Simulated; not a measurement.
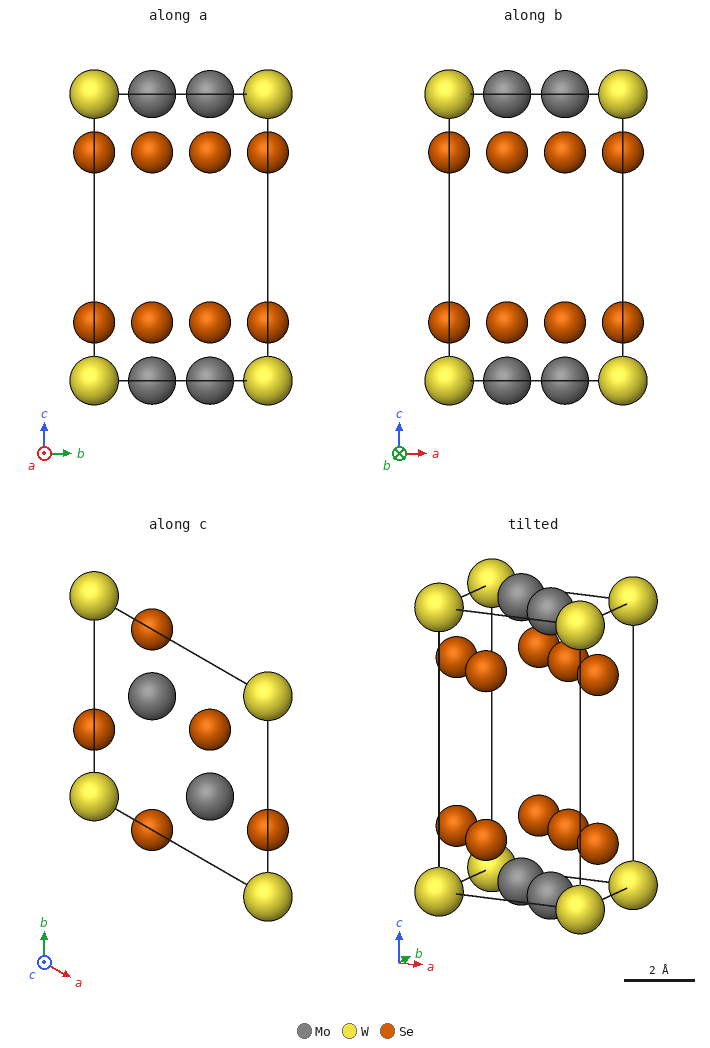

View along the a axis, along the b axis, along the c axis and slightly off an axis, drawn as a spheres-only model. The conventional unit cell is drawn as a box.

Lattice parameters: a = 5.753 Å, b = 5.753 Å, c = 8.219 Å, α = 90.00°, β = 90.00°, γ = 120.00°. Put a along x and b in the xy plane.

Question: Reconstruct the structure as a POSCAR file, with free fractional coordinates to two decimals.

Answer:
```
Mo W Se
1.0
     5.753    0.000    0.000
    -2.877    4.982    0.000
     0.000    0.000    8.219
Mo W Se
2 1 6
Direct
  0.3333 0.6667 0.00
  0.6667 0.3333 0.00
  0.00 0.00 0.00
  0.3333 0.00 0.20
  0.00 0.3333 0.20
  0.6667 0.6667 0.20
  0.3333 0.00 0.80
  0.00 0.3333 0.80
  0.6667 0.6667 0.80
```

It goes back to a structure type filled with these elements by a generator (whether the compound takes this form wasn't checked). Earlier steps of the study may have refined or changed the cell and positions. It went into a calculation with the program.

Run time: the PBE single point behind this (9 atoms in its input) took 4.8 s of wall time on one thread of Intel Xeon 6975P-C (Granite Rapids), with a peak memory of 0.51 GiB. The host was shared, and the program was a development build.
